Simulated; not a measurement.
# Single-point calculation, with input and output: C₂HNS₂

C₂HNS₂, SMILES C#N.S=C=S, computed with RKS wB97M-V/def2-TZVPPD.

The geometry is a complex of two molecules. The geometry comes from this level: PBE0-D4/def2-TZVP.

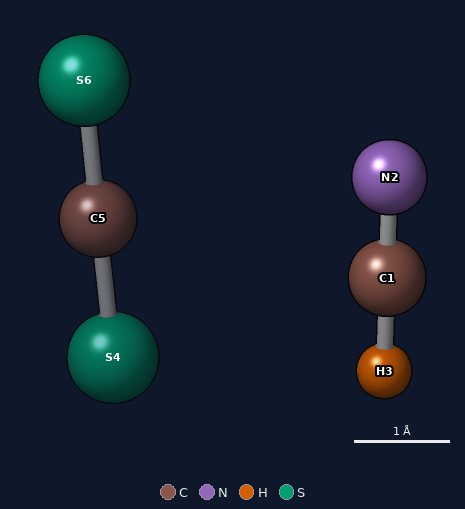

The structure as given in the input (ball-and-stick view, seen at a tilt; atoms are numbered from 1 in the order of the input). Bond lengths as drawn: C–H 1.07 Å, C–N 1.15 Å and C–S 1.54 to 1.55 Å.

Input file:
```yaml
crystal:
  periodic: [false, false, false]
  atoms:
    - {symbol: C, position_ang: [-0.145785, 0.044697, -1.760900]}
    - {symbol: N, position_ang: [0.262910, 1.114080, -1.807705]}
    - {symbol: H, position_ang: [-0.525929, -0.952606, -1.707175]}
    - {symbol: S, position_ang: [-0.433007, -1.501977, 1.606244]}
    - {symbol: C, position_ang: [0.137732, -0.066027, 1.762546]}
    - {symbol: S, position_ang: [0.704179, 1.361832, 1.907090]}
basis:
  gaussian: {orbitals: "def2-TZVPPD.json"}
hamiltonian: {xc: {name: wB97M-V}}
```

Hardware: 4 threads of Arm Neoverse V1, 23 GiB of memory available, shared host.

Launch command:
```bash
dft run in.yaml --threads 4 --pin off --events-out ev --progress --plain --max-ram 9574MiB
```

Output:
```
Functional definition: wB97M-V
  name "wB97M-V"
  cite "Mardirossian & Head-Gordon, J. Chem. Phys. 144, 214110 (2016) doi:10.1063/1.4952647"
  cite "Becke, J. Chem. Phys. 107, 8554 (1997) doi:10.1063/1.475007"
  cite "Vydrov & Van Voorhis, J. Chem. Phys. 133, 244103 (2010) doi:10.1063/1.3521275"
  # Of w^i u^j: cxij and so on, Table III.
  parameter omega = 0.3/bohr
  parameter cx = 0.15
  parameter cx01 = 1.007
  parameter cx10 = 0.259
  parameter css00 = 0.443
  parameter css04 = -1.437
  parameter css10 = -4.535
  parameter css20 = -3.390
  parameter css43 = 4.278
  parameter cos00 = 1.000
  parameter cos10 = 1.358
  parameter cos20 = 2.924
  parameter cos21 = -8.812
  parameter cos60 = -1.390
  parameter cos61 = 9.142
  parameter b = 6.0
  parameter c = 0.01
  gx(w, u) = 1 - cx + cx01*u + cx10*w
  gss(w, u) = css00 + css04*u^4 + css10*w + css20*w^2 + css43*w^4*u^3
  gos(w, u) = cos00 + cos10*w + (cos20 + cos21*u)*w^2 + (cos60 + cos61*u)*w^6
  exchange = spin_sum(e_x_unif_sr(omega)*gx(b97_w, b97_u_x)) + cx*exact_x_sr(omega) + exact_x_lr(omega)
  correlation = spin_sum(e_c_pw_mod_same_spin*gss(b97_w, b97_u_same))
      + integral(e_c_pw_mod_opposite_spin*gos(b97_w_opposite, b97_u_opposite)) + vv10(b, c)
1222 factors; their error is unknown
276 factors; integrals over basis functions are off by at most 3.8e-5 eV
mean field evaluation 1: about -25246.7539 eV, gradient 3.8e1 eV
mean field evaluation 2: about -25245.5171 eV, gradient 4.7e1 eV
mean field evaluation 4: about -25249.7531 eV, gradient 1.6e0 eV
mean field evaluation 8: about -25249.7636 eV, gradient 4.2e-2 eV
mean field evaluation 16: about -25249.7910 eV, gradient 2.7e-4 eV
mean field -25249.79097493 eV, -927.9127034056 hartree, gradient 7.0e-5 eV, S^2 0.000000; 0 other end points of the search recorded, 0 dependent functions left out
reference -25249.79105575 eV, -927.9127063757 hartree; 26, 26 occupied and 204, 204 virtual orbitals, 1222 factors
Total energy: -25249.79105575 eV, -927.9127063757 hartree
```

Results in brief:

- outcome: converged
- total energy: −25249.7911 eV
- SCF solution under orbital rotations: stable
- wall time: 11 s (CPU time 34 s)
- peak memory: 0.6 GiB
